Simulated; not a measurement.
# Atomic motion in the optical modes of TiO₂

Rutile (TiO₂) in the tetragonal space group P4₂/mnm. Drawn is one of the zone-centre modes. The arrows give direction and relative size of each atom's displacement. Modes computed with LDA by linear response (a plane-wave cutoff of 1143 eV and 6 × 6 × 8 k-points).

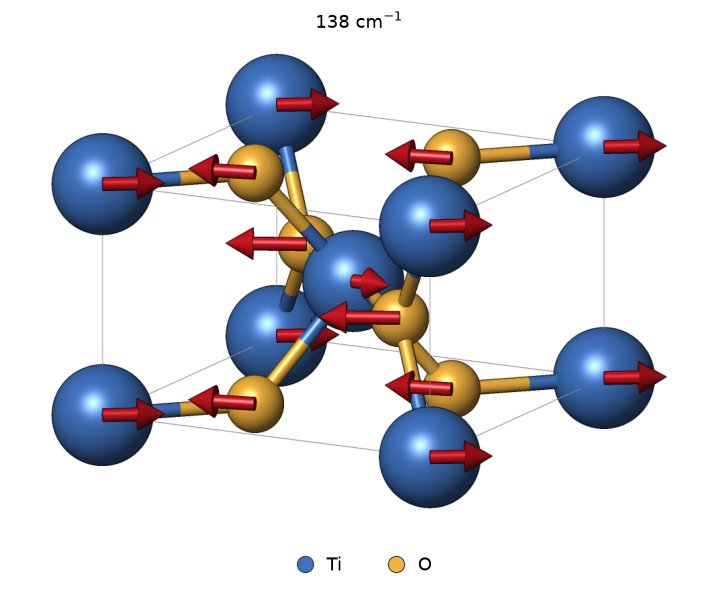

The mode at 138 cm⁻¹ is twofold, so the motion can also point elsewhere; in it O has 57 % of the kinetic energy. For polar vibrations these are the transverse frequencies; the longitudinal partner, which the crystal's own electric field lifts, lies higher.

The lowest polar modes of TiO₂ at the zone centre depend strongly on volume, functional and k-points, so their values here are no measure of the real ones.

Measured cost: 2.6 min on 8 threads of Arm Neoverse V1, shared host (DFPT phonons, LDA, TiO2, 6 atoms, k-mesh 6×6×8, cutoff 1142.9 eV).
